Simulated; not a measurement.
# Mg on the Si site in CaMg₃Si₄O₁₂: how the atoms around it move

Mg on the Si site in CaMg₃Si₄O₁₂, a crystal with space group C2: charge state −1, in a supercell of 80 atoms whose total spin moment was set to 1 μB. The atoms were relaxed with PBEsol.

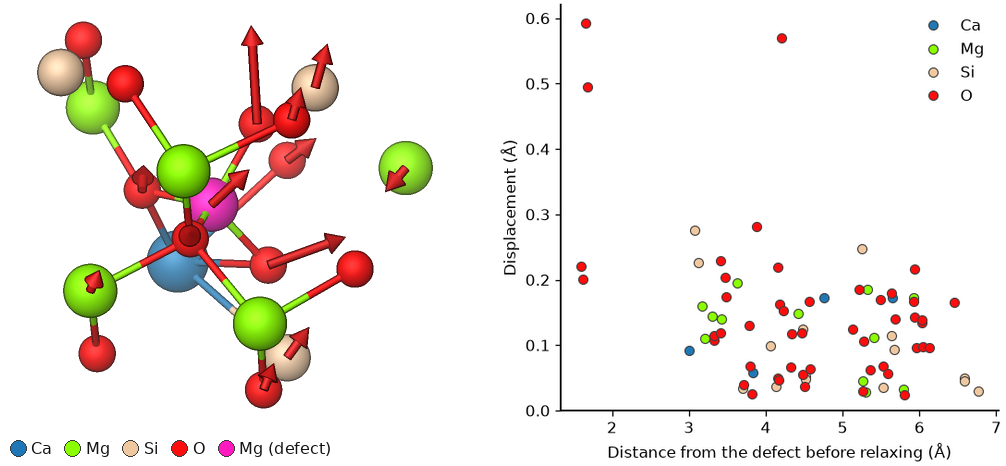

Left: the surroundings of the defect before relaxing, with arrows 3 times as long as the displacements. Right: how far each other atom moves.

The nearest neighbours of the Mg atom are four O. Their distance from it grows from 1.64 to 1.90 Å on average. Mg itself leaves the site's centre by 0.32 Å. The largest displacement of another atom is 0.59 Å; beyond 4.8 Å, half the shortest distance between a defect and its periodic image, no atom moves by more than 0.25 Å.

Run time: 7.1 min on 4 threads of Arm Neoverse V2, shared host (relaxation of atoms, PBEsol, spin-polarised, Ca4Mg13Si15O48, 80 atoms, charge -1, k-mesh 1×1×1, cutoff 420 eV).
